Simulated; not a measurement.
# Density of states of KB₃H₈

KB₃H₈ in the orthorhombic space group Cmcm, with a = 7.426 Å, b = 8.081 Å and c = 8.196 Å. Computed with r²SCAN (a plane-wave cutoff of 500 eV and 6 × 6 × 4 k-points); the density of states was taken on 10 × 10 × 6 k-points. Zero is the top of the valence band. Much of the empty weight without a curve is what the projection leaves unassigned; part of that should be K 3d, which it lacks.

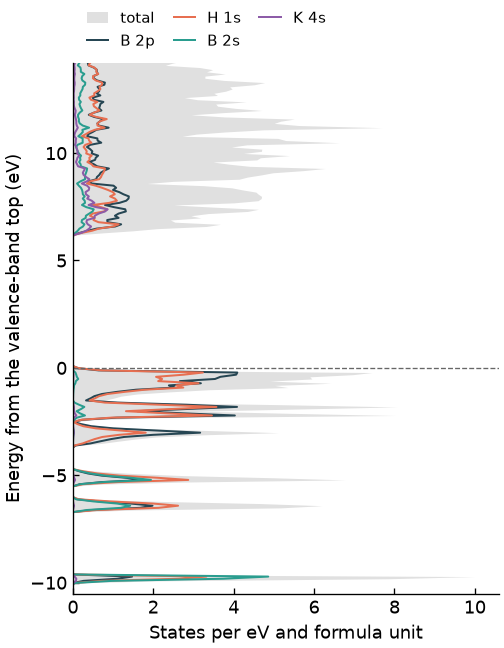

At the top of the valence band, within 1 eV of its edge, the states are a mix of B 2p (54 %) and H 1s (44 %). The gap is 6.2 eV wide. The filled states in the plot form four groups, at least 0.7 eV from each other: 12 electrons per formula unit between −3.5 and 0.0 eV (B 2p and H 1s lead), 2 electrons per formula unit between −5.4 and −4.8 eV (H 1s leads), 2 electrons per formula unit between −6.6 and −6.1 eV (H 1s and B 2p lead) and 2 electrons per formula unit between −9.9 and −9.7 eV (B 2s leads).

r²SCAN as a rule gives too small a gap.

Measured cost: 2.8 min on 2 threads of Arm Neoverse V1, shared host (SCF, bands and DOS, r2SCAN, KB3H8, 24 atoms, k-mesh 6×6×4, cutoff 500 eV, dense mesh 10×10×6).
